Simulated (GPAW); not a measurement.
Consider Al2ZnSe4 (I-4).

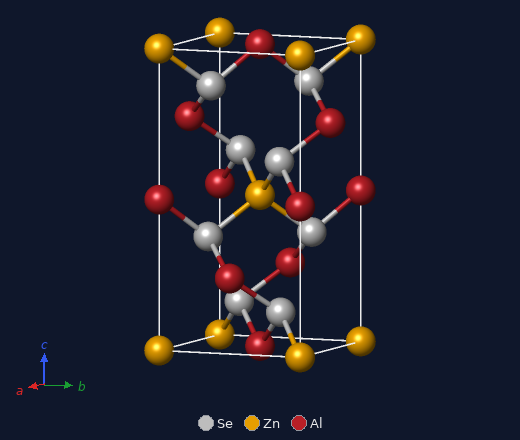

The structure (selenium light grey, zinc orange, aluminium red). Bonds to atoms that aren't drawn are left out. Some periodic images of atoms are drawn too.

```cif
data_structure
_symmetry_space_group_name_H-M 'P 1'
_symmetry_Int_Tables_number 1
_cell_length_a 6.6966
_cell_length_b 6.6966
_cell_length_c 6.6966
_cell_angle_alpha 131.479
_cell_angle_beta 131.479
_cell_angle_gamma 71.052
_cell_volume 165.04
loop_
_atom_site_label
_atom_site_type_symbol
_atom_site_fract_x
_atom_site_fract_y
_atom_site_fract_z
_atom_site_occupancy
Se1 Se 0.13000 0.62000 0.01000 1
Se2 Se 0.88000 0.87000 0.49000 1
Se3 Se 0.61000 0.12000 0.99000 1
Se4 Se 0.38000 0.39000 0.51000 1
Zn5 Zn 0.00000 0.00000 0.00000 1
Al6 Al 0.50000 0.50000 0.00000 1
Al7 Al 0.75000 0.25000 0.50000 1
```

Absorber: atom 5, with 4 Se at 2.44 Å (tetrahedral, site symmetry -4). Method: GPAW, LDA, full core hole (charged cell), 7-atom cell with 5.5 Å between holes, 4×4×4 k points, dipole transitions, Gaussian full width 1.67 eV up to 4 eV, rising linearly to 3.5 eV at 25 eV.

Q: Predict the near-edge structure at the Zn K edge.

Main maxima up to 30 eV above the zero (height): 4.6 eV (2.13), 11.0 eV (1.03), 18.6 eV (0.91) and 27.8 eV (0.80). A K edge sees empty p states on the absorber. The total-energy difference plus the lowest empty eigenvalue puts the zero at 9672.50 eV. One term is added: -30.82 eV, since the hole is spin-paired here and a spin-polarised one costs that much less in the free atom (computed apart). The photon energy is then 9641.68 eV. The tabulated edge of the element is 9659 eV. The functional and the charged cell's background leave an error in such absolute values: in the free atom LDA prices this hole 19.1 eV below PBE (computed apart), and PBE is itself good to a few eV.

The Zn K spectrum (energy from the lowest empty level; intensity scaled to a mean of 1 over the first 20 eV; polarised curves are means over the symmetry-equivalent atoms):

```
E (eV)  isotropic  ε ⊥ c  ε ∥ c
  -2.0       0.00   0.00   0.00
  -0.5       0.01   0.01   0.03
   1.0       0.33   0.26   0.47
   2.5       1.01   0.96   1.12
   4.0       1.88   2.04   1.57
   5.5       1.64   1.68   1.55
   7.0       0.96   0.87   1.15
   8.5       0.85   0.75   1.04
  10.0       0.99   1.00   0.97
  11.5       1.02   1.06   0.95
  13.0       0.99   1.03   0.90
  14.5       0.92   0.92   0.90
  16.0       0.78   0.78   0.77
  17.5       0.85   0.86   0.83
  19.0       0.90   0.88   0.93
  20.5       0.82   0.81   0.85
  22.0       0.83   0.82   0.84
  23.5       0.77   0.77   0.78
  25.0       0.73   0.74   0.71
  26.5       0.77   0.78   0.75
  28.0       0.79   0.79   0.80
  29.5       0.77   0.76   0.78
  31.0       0.75   0.73   0.78
```

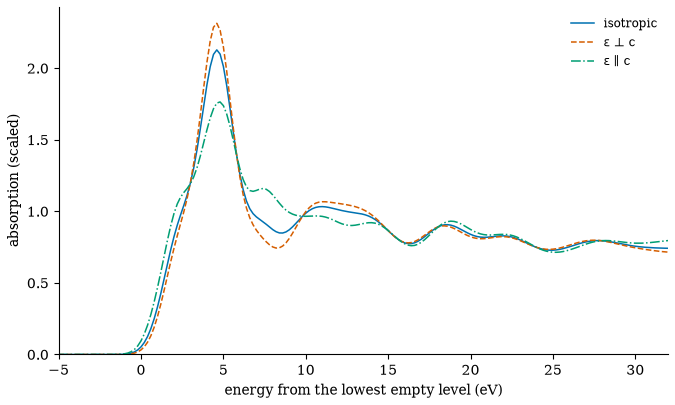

The Zn K edge.

The script folds with a Gaussian, whereas the core hole's own line is a Lorentzian, so the onset is too steep and the first peak too high. The holes are only 5.5 Å apart, so the shape is probably not converged with cell size; no larger cell was run here. The mesh is coarse (0.32 Å⁻¹ between points), so small maxima may be mesh ripples. The structure is a published determination, not relaxed.

Wall times of the underlying runs (GPAW, LDA, Al2ZnSe4, 7 atoms, cutoff 430 eV), all on 2 MPI ranks of Arm Neoverse V1, shared host:

| run | k-mesh | spectrum's k-mesh | empty bands | core hole | wall time |
| --- | --- | --- | --- | --- | --- |
| SCF | 5×5×5 | – | – | – | 44 s |
| core-level spectrum | 4×4×4 | 4×4×4 | 101 | FCH | 2.3 min |

[Banner, clock and machine lines of the logs are left out without a mark of their own.]

[Logs are printed without paths, hosts, clocks, repeated set-up lines and the standing remarks that a program may print on its own settings, such as how far it seeks lower states.]

[Hosts, paths, dates, database ids (printed as entryN), source tags and the programs' standing remarks are cut or masked in the printed files.]

[Lists of maxima count a maximum above −3 eV only where it reaches 4 % of the highest in the window and stands out from its surroundings by 2 % of it (1.5 % where it reaches 55 %); shoulders and weaker maxima are passed over, and of the rest the first, up to two pre-edge ones and the few strongest are named.]
